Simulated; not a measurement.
**TeO2 (P2_12_12_1): relaxation for a chemical potential**

Aim: the relaxed structure and energy per atom of TeO2 (P2_12_12_1), a reference for formation energies.

Main program and level: unnamed code; plane-wave PAW DFT, r2SCAN; relaxation of a reference phase for chemical potentials; PAW set soft_1.

## (1) The structure

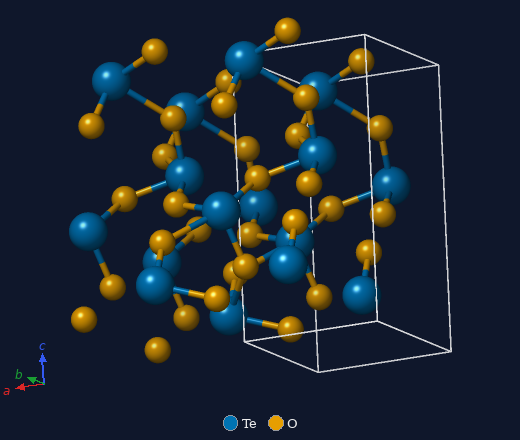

Start, viewed from a free direction; tellurium blue, oxygen orange. 2×2×1 cells are drawn. Bonds to atoms that aren't drawn are left out.

## (2) Reference phase

Cell and atoms are relaxed together, until forces and stress fall under their thresholds.

Input file r2scan/input.yaml:

```yaml
crystal:
  lattice:
    - [4.4072814, 0.0, 0.0]
    - [0.0, 4.8709579, 0.0]
    - [0.0, 0.0, 8.7285118]
  atoms:
    - { symbol: Te, position: [0.37677337, 0.02985562, 0.60227173] }
    - { symbol: Te, position: [0.87677337, 0.47014438, 0.39772827] }
    - { symbol: Te, position: [0.62322663, 0.52985562, 0.89772827] }
    - { symbol: Te, position: [0.12322663, 0.97014438, 0.10227173] }
    - { symbol: O, position: [0.77162367, 0.14245928, 0.53909558] }
    - { symbol: O, position: [0.27162367, 0.35754072, 0.46090442] }
    - { symbol: O, position: [0.22837633, 0.64245928, 0.96090442] }
    - { symbol: O, position: [0.72837633, 0.85754072, 0.03909558] }
    - { symbol: O, position: [0.1719467, 0.75738133, 0.27736095] }
    - { symbol: O, position: [0.6719467, 0.74261867, 0.72263905] }
    - { symbol: O, position: [0.8280533, 0.25738133, 0.22263905] }
    - { symbol: O, position: [0.3280533, 0.24261867, 0.77736095] }
basis:
  ecutwfc: 500
  xc_grid: 2
hamiltonian:
  xc: r2scan
  pseudopotentials: { kind: paw, paw: { folder: soft_1 } }
kpoints:
  mp_grid: { grid: [6, 6, 3] }
scf:
  occupations: { method: fermi_dirac, width: 0.01 }
  max_iter: 150
output:
  forces: true
  stress: true
relax:
  f_tol: 0.01
  max_steps: 60
  cell: {}
checkpoint:
  write: "../r2scan.run"
  compress: false
  write_wavefunctions: false
  write_every: 100000
```

On the command line:

```sh
dft run input.yaml --threads 4 --pin off --max-ram 6594MiB --backend cpu --events-out ev --progress --plain --runs-dir out
```

Numbers of over 12 decimals in the logs are rounded to 6 here.

Log:

```text
[... repeated set-up lines and file paths are left out, and long positions are rounded to six places ...]
Engine: dft, x86_64-unknown-linux-gnu
Pseudopotentials: kind: paw
Pseudopotential: Te, paw, valence charge 16, recommended cutoff 500 eV (meta_gga), soft_1/Te.paw
Pseudopotential: O, paw, valence charge 6, recommended cutoff 500 eV (meta_gga), soft_1/O.paw
Functional definition: r2SCAN
  parameter k0 = 0.174
  parameter k1 = 0.065
  parameter a1 = 4.9479
  exchange = r2scan_x(k0 = k0, k1 = k1, a1 = a1)
  correlation = r2scan_c
Crystal: 12 atoms, lattice volume = 187.381 Å³
Basis set: ecut = 500 eV, 4695 PW (Γ), exchange–correlation on 72×72×128 points (8 copies of the dense FFT grid, shifted against one another)
Bands: 68, of which v1, the nominal top of the filled ones, is band 56 counted from 1 (55 counted from 0)
Symmetry: 4 space group operations
Space group: P212121 (ITA 19), of the structure as read, at distance tolerance 5.7e-5 Å
k-points: 32 of 108 (time reversal used)
Non-local potential: Te, projectors of the file, l = 0: 2, l = 1: 2, l = 2: 2, l = 3: 1
Non-local potential: O, projectors of the file, l = 0: 2, l = 1: 2, l = 2: 1
PAW form: soft (Blöchl's): semilocal exchange-correlation on the pseudo side does not see the compensation charge
PAW frozen core: Te, regenerated for the run's functional (the file was generated under x = pbe(κ = 0.804, μ = 0.219515), c = pbe(β = 0.066725))
PAW frozen core: O, regenerated for the run's functional (the file was generated under x = pbe(κ = 0.804, μ = 0.219515), c = pbe(β = 0.066725))
PAW one-centre angular grid: Te, 590 points (default); XC on 160 Gauss nodes
PAW one-centre angular grid: O, 302 points (default); XC on 160 Gauss nodes
Initial density: superposition of atomic densities (chi_scale 0.1, normalization cell, long waves kept (reshape's long-wave potential 0.02 eV rms))
Initial wavefunctions: pseudopotential atomic-orbital guess
Functional: x = r2scan, c = r2scan; τ floored in thin density (d = 2e-4 eV/Å³)
SCF iter   1: F=—  HF=-32520.560121 eV  |F-HF|=—  |Δ(HF+E_count)|=         —  Δρ=7.18e-2  dr2=8.30e0  dr2_τ=1.13e0  ethr=3.10e-3  ⟨swp⟩=6.0  Hψ=8805  notcnv=0
preconditioner: auto → Resta (q_TF=auto, 2.504 Å⁻¹)  ε∞=3.9  [insulator: Δε(μ)=3.769 eV  Ē_g=13.628 eV  σ=0.010 eV  W_gap=1.00  n_scr=46 (ndim 8)  ℏωp=23.0 eV  f_vac=0.048  D(μ)=0.00/eV (n_scr^D=0)  ε∞_Penn≈3.9]
SCF iter   2: F=—  HF=-32519.923442 eV  |F-HF|=—  |Δ(HF+E_count)|=   6.37e-1  Δρ=3.51e-2  dr2=1.11e0  dr2_τ=1.69e-1  ethr=3.10e-3  ⟨swp⟩=3.0  Hψ=4165  notcnv=0  defer=205
SCF iter   3: F=—  HF=-32520.174784 eV  |F-HF|=—  |Δ(HF+E_count)|=   2.51e-1  Δρ=1.41e-2  dr2=2.64e-1  dr2_τ=1.74e-2  ethr=9.88e-4  ⟨swp⟩=3.0  Hψ=3942  notcnv=0  defer=109
automatic band count: iteration 3 solves 65 bands in place of 68: the levels show a gap, and the empty bands left out lie too high to hold charge; the band table lists the bands solved (type scf.n_extra_bands for more)
SCF iter   4: F=—  HF=-32520.255111 eV  |F-HF|=—  |Δ(HF+E_count)|=   8.03e-2  Δρ=2.79e-3  dr2=7.62e-3  dr2_τ=7.29e-4  ethr=2.36e-4  ⟨swp⟩=2.9  Hψ=3219  notcnv=0  defer=109
SCF iter   5: F=—  HF=-32520.262145 eV  |F-HF|=—  |Δ(HF+E_count)|=   7.03e-3  Δρ=7.75e-4  dr2=8.22e-4  dr2_τ=9.54e-5  ethr=6.80e-6  ⟨swp⟩=3.0  Hψ=3481  notcnv=0  defer=109
SCF iter   6: F=—  HF=-32520.262482 eV  |F-HF|=—  |Δ(HF+E_count)|=   3.37e-4  Δρ=5.26e-4  dr2=4.12e-4  dr2_τ=4.54e-5  ethr=7.34e-7  ⟨swp⟩=2.0  Hψ=3302  notcnv=0  defer=109
SCF iter   7: F=—  HF=-32520.262480 eV  |F-HF|=—  |Δ(HF+E_count)|=   1.34e-6  Δρ=1.45e-4  dr2=3.64e-5  dr2_τ=1.37e-6  ethr=3.68e-7  ⟨swp⟩=2.1  Hψ=2715  notcnv=0  defer=109
SCF iter   8: F=—  HF=-32520.262624 eV  |F-HF|=—  |Δ(HF+E_count)|=   1.43e-4  Δρ=3.76e-5  dr2=2.52e-6  dr2_τ=7.57e-8  ethr=3.25e-8  ⟨swp⟩=2.8  Hψ=3735  notcnv=0  defer=109
SCF iter   9: F=—  HF=-32520.262625 eV  |F-HF|=—  |Δ(HF+E_count)|=   9.88e-7  Δρ=6.77e-6  dr2=1.02e-7  dr2_τ=3.75e-9  ethr=2.25e-9  ⟨swp⟩=2.0  Hψ=2806  notcnv=0  defer=109
SCF iter  10: F=-32520.262625 eV  HF=-32520.262625 eV  |F-HF|=8.00e-11  |Δ(HF+E_count)|=   3.42e-8  Δρ=1.64e-6  dr2=4.41e-9  dr2_τ=2.72e-10  ethr=8.93e-11  ⟨swp⟩=5.0  Hψ=7954  notcnv=0
SCF 1 converged in 10 iterations: F = -32520.262625 eV  dr2 = 4.41e-9
  greatest PAW one-centre occupation: 0.998 electrons in one spin orbital (limit 2), on the Te atom at site 3 (counted from 0), in its partial waves of l = 2
relax step   1: F+E_penalty+E_count = -32520.26262475 eV  Δ(F+E_penalty+E_count) = +0.000e0 eV  max|allowed force component| = 5.412e-2 eV/Å  Δτ_max = 0.0000 Å  P = +0.277 GPa  Ω = 187.381 Å³  (10 SCF iters, dr2 threshold 1.00e-7 eV, accepted)
[... the SCF cycles and remarks between the steps are left out from here to the last step ...]
relax step   2: F+E_penalty+E_count = -32520.26476069 eV  Δ(F+E_penalty+E_count) = -2.136e-3 eV  max|allowed force component| = 4.058e-2 eV/Å  Δτ_max = 0.0192 Å  P = -0.127 GPa  Ω = 190.028 Å³  energy of the carried Pulay correction = -1.437e-3 eV  (7 SCF iters, dr2 threshold 4.38e-7 eV, accepted)
relax step   3: F+E_penalty+E_count = -32520.26538810 eV  Δ(F+E_penalty+E_count) = -6.274e-4 eV  max|allowed force component| = 2.476e-2 eV/Å  Δτ_max = 0.0050 Å  P = -0.119 GPa  Ω = 190.112 Å³  energy of the carried Pulay correction = -1.482e-3 eV  (6 SCF iters, dr2 threshold 1.03e-7 eV, accepted)
relax step   4: F+E_penalty+E_count = -32520.26559200 eV  Δ(F+E_penalty+E_count) = -2.039e-4 eV  max|allowed force component| = 1.438e-2 eV/Å  Δτ_max = 0.0029 Å  P = +0.019 GPa  Ω = 190.049 Å³  energy of the carried Pulay correction = -1.449e-3 eV  (6 SCF iters, dr2 threshold 4.24e-8 eV, accepted)
relax step   5: F+E_penalty+E_count = -32520.26561808 eV  Δ(F+E_penalty+E_count) = -2.608e-5 eV  max|allowed force component| = 1.117e-2 eV/Å  Δτ_max = 0.0017 Å  P = +0.014 GPa  Ω = 190.095 Å³  energy of the carried Pulay correction = -1.473e-3 eV  (6 SCF iters, dr2 threshold 1.29e-8 eV, accepted)
relax step   6: F+E_penalty+E_count = -32520.26566902 eV  Δ(F+E_penalty+E_count) = -5.095e-5 eV  max|allowed force component| = 4.217e-3 eV/Å  Δτ_max = 0.0052 Å  P = +0.005 GPa  Ω = 190.159 Å³  energy of the carried Pulay correction = -1.508e-3 eV  (7 SCF iters, dr2 threshold 7.80e-9 eV, accepted)
Basis set: ecut = 500 eV, 4773 PW (Γ), exchange–correlation on 72×72×144 points (8 copies of the dense FFT grid, shifted against one another)
Initial wavefunctions: pseudopotential atomic-orbital guess (no wavefunctions were taken with the density)
iter 1 solved again at ethr=2.63e-7 eV; its pass at ethr=3.10e-3 eV (dr2=2.94e-4 eV) is discarded
SCF iter   1: F=—  HF=-32520.267028 eV  |F-HF|=—  |Δ(HF+E_count)|=         —  Δρ=7.07e-5  dr2=4.31e-7  dr2_τ=1.17e-6  ethr=2.63e-7  ⟨swp⟩=5.0  Hψ=17041  notcnv=0
SCF iter   2: F=—  HF=-32520.267184 eV  |F-HF|=—  |Δ(HF+E_count)|=   1.56e-4  Δρ=3.61e-5  dr2=1.24e-7  dr2_τ=7.99e-7  ethr=3.85e-10  ⟨swp⟩=2.1  Hψ=3458  notcnv=0
SCF iter   3: F=—  HF=-32520.267188 eV  |F-HF|=—  |Δ(HF+E_count)|=   3.57e-6  Δρ=3.12e-6  dr2=1.20e-8  dr2_τ=3.01e-9  ethr=1.11e-10  ⟨swp⟩=2.0  Hψ=3328  notcnv=0
SCF iter   4: F=—  HF=-32520.267188 eV  |F-HF|=—  |Δ(HF+E_count)|=  4.98e-10  Δρ=6.55e-7  dr2=4.28e-10  dr2_τ=1.64e-10  ethr=1.07e-11  ⟨swp⟩=2.1  Hψ=3081  notcnv=0
SCF iter   5: F=-32520.267188 eV  HF=-32520.267188 eV  |F-HF|=3.64e-12  |Δ(HF+E_count)|=  5.06e-10  Δρ=2.80e-7  dr2=8.14e-11  dr2_τ=1.45e-11  ethr=1.00e-12  ⟨swp⟩=4.9  Hψ=7701  notcnv=0
SCF 7 converged in 5 iterations: F = -32520.267188 eV  dr2 = 8.14e-11
relax step   7: F+E_penalty+E_count = -32520.26718752 eV  Δ(F+E_penalty+E_count) = -1.518e-3 eV  max|allowed force component| = 4.148e-3 eV/Å  Δτ_max = 0.0000 Å  P = +0.002 GPa  Ω = 190.159 Å³  stress off target by 9.95e-3 GPa  SCF on the basis re-selected at this cell (its energy is not comparable with the rows above)  (5 SCF iters)
basis re-selected at this cell: Δ(F+E_penalty+E_count) = -1.518e-3 eV, ΔP = -0.003 GPa vs the last step (what re-selecting the basis moved, of the pressure what is left beyond the Pulay correction that the steps carried, after the strain that the cell walked [...]
SCF converged after 5 iterations
Free energy (F): -32520.267188 eV
Harris-Foulkes:  -32520.267188 eV  (|F-HF|=3.64e-12)
Internal energy: -32520.267188 eV  (E = F + TS)
E sigma→0 (E₀):  -32520.267188 eV
Fermi energy:    8.456328 eV
--- Per-component energies (eV) ---
  E_band       = -1300.366396
  E_kinetic    = 2049.658065
  E_local      = -10017.059657  (includes V_loc(G=0)·N_el)
  E_nonlocal   = 663.784351
  E_hartree    = 4568.921013
  E_xc         = -1024.154726
  E_vxc        = -1259.089367  (∫ρ·V_xc dr)
  E_paw        = -20081.901073  (= ΣΔE_a)
  E_vpaw       = -1955.652757  (= ΣTr[D̂ρ^β])
  E_aug_tail   = 0.002213  (compensation charges beyond the density's cutoff)
  E_vtau       = 80.148892  (kinetic-family band-sum trace: ∫τ·v_τ [+ j·A + Jᵃ·Aᵃ] dr)
  E_ewald      = -8680.401339
  E_core_change = 0.883965  (= ΣΔE_core)
  E_smearing   = -0.000000  (= −TS)
  E_closure    = 0.000000  (closes the sum)
  Σ components = -32520.267188   (vs F -32520.267188, Δ=0.00e0)
--- Forces (eV/Å), atoms counted from 1 ---
  atom   1  Te     0.00229260     0.00023888    -0.00414797
  atom   2  Te     0.00229260    -0.00023888     0.00414797
  atom   3  Te    -0.00229260     0.00023888     0.00414797
  atom   4  Te    -0.00229260    -0.00023888    -0.00414797
  atom   5  O     -0.00152221    -0.00058095     0.00099641
  atom   6  O     -0.00152221     0.00058095    -0.00099641
  atom   7  O      0.00152221    -0.00058095    -0.00099641
  atom   8  O      0.00152221     0.00058095     0.00099641
  atom   9  O      0.00252009    -0.00187334     0.00256260
  atom  10  O      0.00252009     0.00187334    -0.00256260
  atom  11  O     -0.00252009    -0.00187334    -0.00256260
  atom  12  O     -0.00252009     0.00187334     0.00256260
  max |Σ_I F_I| component: 4.34e-18 eV/Å
--- Stress (GPa, compression-positive) ---
        0.008344      -0.000000       0.000000
       -0.000000      -0.009951       0.000000
        0.000000       0.000000       0.008266
  P = ⅓ Tr σ = 0.0022 GPa (0.022 kbar)
--- Relaxed structure (6 steps of the walk, 6 accepted, 1 SCFs on fresh bases) ---
  F+E_penalty+E_count = -32520.26718752 eV   max|allowed force component| = 4.148e-3 eV/Å   (the final SCF, on the basis selected at the relaxed cell)
  cell:  # Å, volume = 190.1593 Å³
    - [4.433628, -2.1794183959299896e-18, 0]
    - [-2.4087082919326436e-18, 4.885231, 0]
    - [0, 0, 8.779571]
  atoms:
    - { symbol: Te, position: [0.381274, 0.032326, 0.602503] }
    - { symbol: Te, position: [0.881274, 0.467674, 0.397497] }
    - { symbol: Te, position: [0.618726, 0.532326, 0.897497] }
    - { symbol: Te, position: [0.118726, 0.967674, 0.102503] }
    - { symbol: O, position: [0.773835, 0.143131, 0.539790] }
    - { symbol: O, position: [0.273835, 0.356869, 0.460210] }
    - { symbol: O, position: [0.226165, 0.643131, 0.960210] }
    - { symbol: O, position: [0.726165, 0.856869, 0.039790] }
    - { symbol: O, position: [0.170502, 0.753465, 0.275207] }
    - { symbol: O, position: [0.670502, 0.746535, 0.724793] }
    - { symbol: O, position: [0.829498, 0.253465, 0.224793] }
    - { symbol: O, position: [0.329498, 0.246535, 0.775207] }
```

Elapsed: 64 s, on 4 threads of Intel Xeon Platinum 8375C at 2.90GHz (Ice Lake), shared host; peak memory 0.92 GiB.

The steps of the relaxation:

| step | energy less that of the first step (eV) | largest force component (eV/Å) | pressure (GPa) | volume (Å³) |
| --- | --- | --- | --- | --- |
| 1 | 0.0000 | 0.0541 | 0.28 | 187.38 |
| 2 | -0.0021 | 0.0406 | -0.13 | 190.03 |
| 3 | -0.0028 | 0.0248 | -0.12 | 190.11 |
| 4 | -0.0030 | 0.0144 | 0.02 | 190.05 |
| 5 | -0.0030 | 0.0112 | 0.01 | 190.09 |
| 6 | -0.0030 | 0.0042 | 0.01 | 190.16 |
| 7* | -0.0046 | 0.0041 | 0.00 | 190.16 |

Relaxation steps marked * repeat the geometry before them on a plane-wave basis chosen anew for their cell, so energy and pressure can jump there.

Forces are held to the 4 operations that the run works with; a distortion that breaks them can't arise in this run.

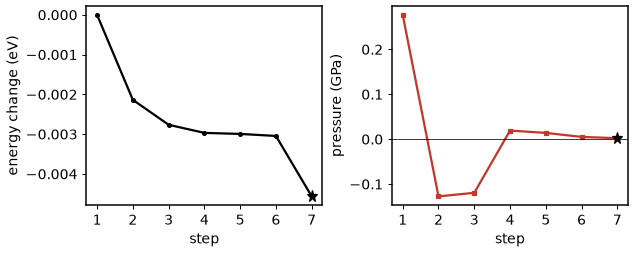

Energy and pressure along the relaxation. Stars mark steps on a basis chosen anew.

| conventional cell, symmetrised | before | after | change |
| --- | --- | --- | --- |
| a (Å) | 4.407 | 4.434 | +0.6 % |
| b (Å) | 4.871 | 4.885 | +0.3 % |
| c (Å) | 8.729 | 8.780 | +0.6 % |
| volume (Å³/atom) | 15.62 | 15.85 | +1.5 % |

The atoms that moved most (Å, as changes of fractional coordinates times the final cell):

| atom | dx | dy | dz | length |
| --- | --- | --- | --- | --- |
| O9 | -0.006 | -0.019 | -0.019 | 0.028 |
| O11 | 0.006 | -0.019 | 0.019 | 0.028 |
| O12 | 0.006 | 0.019 | -0.019 | 0.028 |
| O10 | -0.006 | 0.019 | 0.019 | 0.028 |
| Te1 | 0.020 | 0.012 | 0.002 | 0.023 |
| Te4 | -0.020 | -0.012 | 0.002 | 0.023 |
| Te3 | -0.020 | 0.012 | -0.002 | 0.023 |
| Te2 | 0.020 | -0.012 | -0.002 | 0.023 |

Final coordinates:

```
Te O
1.0
     4.43363    0.00000    0.00000
     0.00000    4.88523    0.00000
     0.00000    0.00000    8.77957
Te O
4 8
Direct
  0.38127 0.03233 0.60250
  0.88127 0.46767 0.39750
  0.61873 0.53233 0.89750
  0.11873 0.96767 0.10250
  0.77384 0.14313 0.53979
  0.27384 0.35687 0.46021
  0.22616 0.64313 0.96021
  0.72616 0.85687 0.03979
  0.17050 0.75346 0.27521
  0.67050 0.74654 0.72479
  0.82950 0.25346 0.22479
  0.32950 0.24654 0.77521
```

Numbers from this step:

```yaml
energy_per_atom_on_the_program_s_zero: -2710.0223 eV
```

The relaxation ends with a largest force component of 0.0041 eV/Å and a pressure of 0.00 GPa.

## (3) Results

```json
{
  "formation energy from Te (trigonal tellurium) and O (O2 molecule)": "-1.061 eV/atom",
  "volume per atom, start and end": "15.62 and 15.85 Å³",
  "cell vectors at the end, lengths": "4.434, 4.885, 8.780 Å"
}
```

**Reading.** The cell grew by 1.5 % in volume. From the first step to the last the energy fell by 0.005 eV, across changes of basis, and the largest move was 0.028 Å (O9 and 3 other atoms alike). The energy per atom is on the program's own zero and has a meaning only in differences between runs alike.

[Logs are printed without paths, hosts, clocks, repeated set-up lines and the standing remarks that a program may print on its own settings, such as how far it seeks lower states.]

[Elemental Th, Pa, Ac and Ra were run at their measured lattice, without relaxation.]

[Hosts, paths, dates, database ids (printed as entryN), source tags and the programs' standing remarks are cut or masked in the printed files.]
